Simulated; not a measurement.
# InP: band gap under pressure

InP in the hexagonal space group P6₃mc; a = 4.111 Å and c = 6.755 Å. The cell was relaxed at a row of set volumes; bands by the unnamed code with LDA.

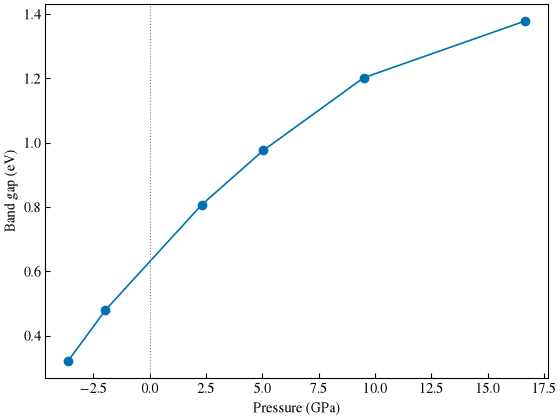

Near zero pressure the gap widens by about 77 meV/GPa. At 16.6 GPa it has come to 1.38 eV. The curve flattens towards high pressure. Negative pressure stands for a crystal that is stretched. The gap itself is probably too small, as LDA gaps mostly are. The runs have no spin–orbit coupling. InP usually takes another structure.

Unless a measurement is named, the values are calculated.

Wall times in the study that this comes from, which may hold more runs than are used here (unnamed code, LDA, InP, 4 atoms, cutoff 420 eV), all on 4 threads of Intel Xeon Platinum 8559C (Emerald Rapids), shared host:

| run | k-mesh | dense mesh | runs | wall time |
| --- | --- | --- | --- | --- |
| SCF | 6×6×4 | – | 1 | 1.8 s |
| cell relaxation | 12×12×6 | – | 8 | 4.5 to 12 s each |
| SCF, dense-mesh levels and bands, from a saved state | 12×12×6 | 12×12×6 | 5 | 4.2 to 5.1 s each |
| SCF and states at listed k-points, from a saved state | 12×12×6 | – | 15 | 2.2 to 6.3 s each |
| SCF, dense-mesh levels and bands, from a saved state | 12×12×6 | 12×12×8 | 1 | 4.4 s |
